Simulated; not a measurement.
# Cl interstitial in LiCl: how the atoms around it move

A Cl interstitial in LiCl, a crystal with space group Fm3̄m: charge state −1, in a supercell of 55 atoms. The atoms were relaxed with PBEsol.

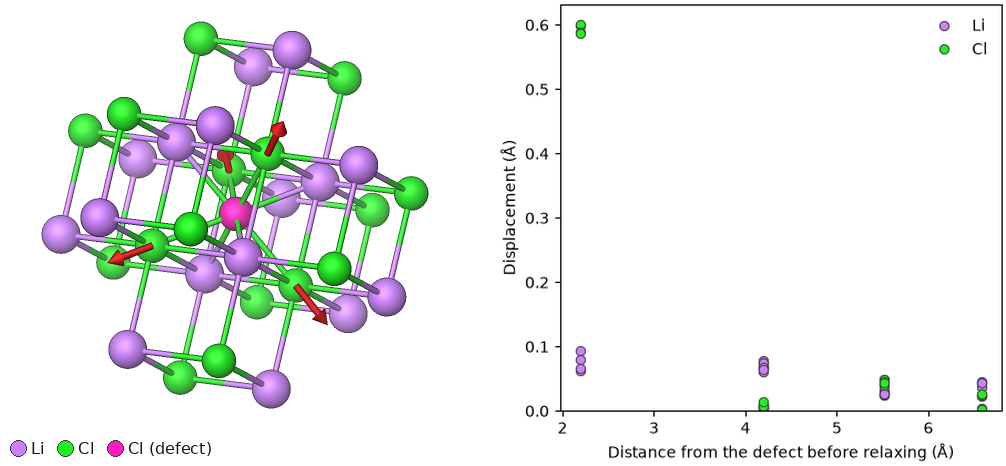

Left: the surroundings of the defect before relaxing, with arrows 2 times as long as the displacements. Right: how far each other atom moves.

The nearest neighbours of the Cl atom are four Cl and four Li. Their distance from it grows from 2.19 to 2.53 Å on average. They don't all do so alike: afterwards they lie between 2.26 and 2.80 Å away. The largest displacement of another atom is 0.60 Å; beyond 5.4 Å, half the shortest distance between a defect and its periodic image, no atom moves by more than 0.05 Å.

The run (relaxation of atoms, PBEsol, Li27Cl28, 55 atoms, charge -1, k-mesh 1×1×1, cutoff 420 eV) took 68 s on 4 threads of Arm Neoverse N1, shared host.
